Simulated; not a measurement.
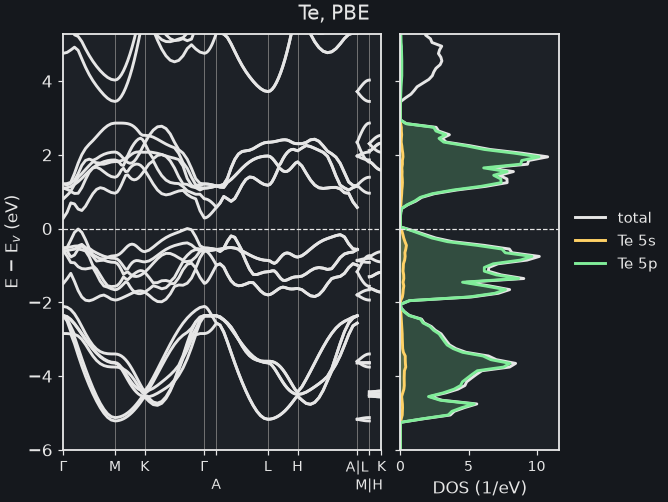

Band structure and density of states. Energies are counted from the top of the valence band. The partial curves are projected on Löwdin-orthogonalised atomic shells.

### What lattice type does the k path imply?

A hexagonal (primitive) lattice: the path Γ–M–K–Γ–A–L–H–A|L–M|H–K runs through the special points of its Brillouin zone.

System: Te, space group P6_3/mmc, 6 atoms in the cell.

Space group P6_3/mmc (No. 194). a = 4.242 Å, b = 4.242 Å, c = 15.623 Å, α = 90.00°, β = 90.00°, γ = 120.00°
| atom | site | symmetry | x | y | z |
| --- | --- | --- | --- | --- | --- |
| Te | 2a | -3m. | 0.0000 | 0.0000 | 0.5000 |
| Te | 4f | 3m. | 0.6667 | 0.3333 | 0.3838 |

Computed with an electronic-structure code: DFT PBE, scalar-relativistic, plane waves, PAW, no spin polarisation, 12×12×4 k mesh, Gaussian smearing of 0.01 eV.

### What does the band structure say about the gap?

The material is gapped. The gap along this path is 0.29 eV and indirect, from the valence-band top between K and Γ to the conduction-band bottom at Γ; the smallest direct gap is 0.54 eV, between Γ and M.

### Which states form the band edges?

By projected weight, the top eV of the valence band is Te 5p almost alone; the bottom eV of the conduction band is Te 5p almost alone.

### What are the direct gaps at M, K and A?

The direct gaps are 1.69 eV at M, 2.21 eV at K and 1.14 eV at A.

The structure is an invented one, so it need not be a known or stable phase. Spin-orbit coupling is left out, which matters for Te.

Timing: the PBE single point behind this (6 atoms in its input) took 3.2 min of wall time on one thread of Arm Neoverse V1, with a peak memory of 1.3 GiB. Command: `dft run input.yaml --threads 1 --pin off --max-ram 2560MiB --backend cpu --events-out ev --progress --plain --runs-dir out`. The host was shared, and the program was a development build.
